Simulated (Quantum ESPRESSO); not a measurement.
# Surface and inner atoms of Al: density of states

A free-standing slab of Al with (211) faces, 16 atomic layers thick. Calculated in Quantum ESPRESSO with the PBEsol functional (a plane-wave cutoff of 544 eV and 16 × 16 × 1 k-points). Curves are smoothed (Gaussian, σ = 0.15 eV).

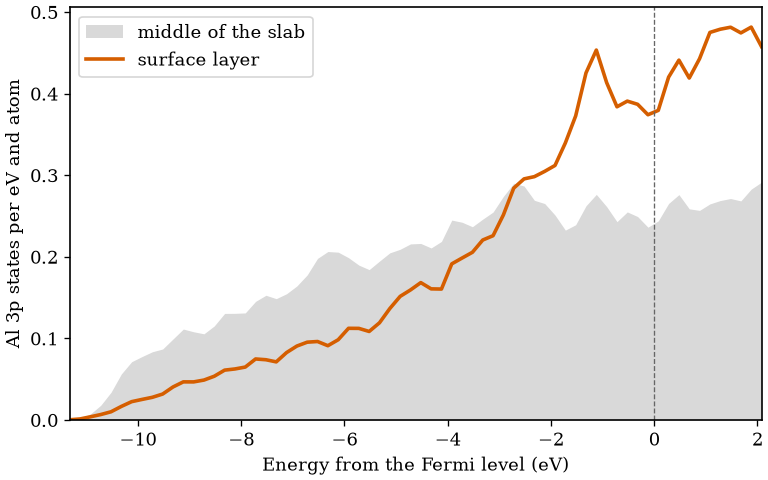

In the range drawn the filled Al 3p states of a surface atom lie at −3.11 eV on average, those of an atom in the middle of the slab at −4.31 eV. At the Fermi level the surface atom has 0.38 Al 3p states per eV, the inner one 0.24.

So thin a slab has no true bulk in its middle.

Wall times in the study that this comes from, which may hold more runs than are used here (PBEsol, Al, 16 atoms, k-mesh 16×16×1, cutoff 544.2 eV), all on 4 MPI ranks of Arm Neoverse V1, shared host:

| program | run | wall time |
| --- | --- | --- |
| Quantum ESPRESSO's pw.x | SCF | 9.8 min |
| Quantum ESPRESSO's projwfc.x | projections | 6.6 s |

Each time is that of one step. Some steps read the files of earlier runs, which need not all be listed here.

[This study's Quantum ESPRESSO runs used version 7.5.]
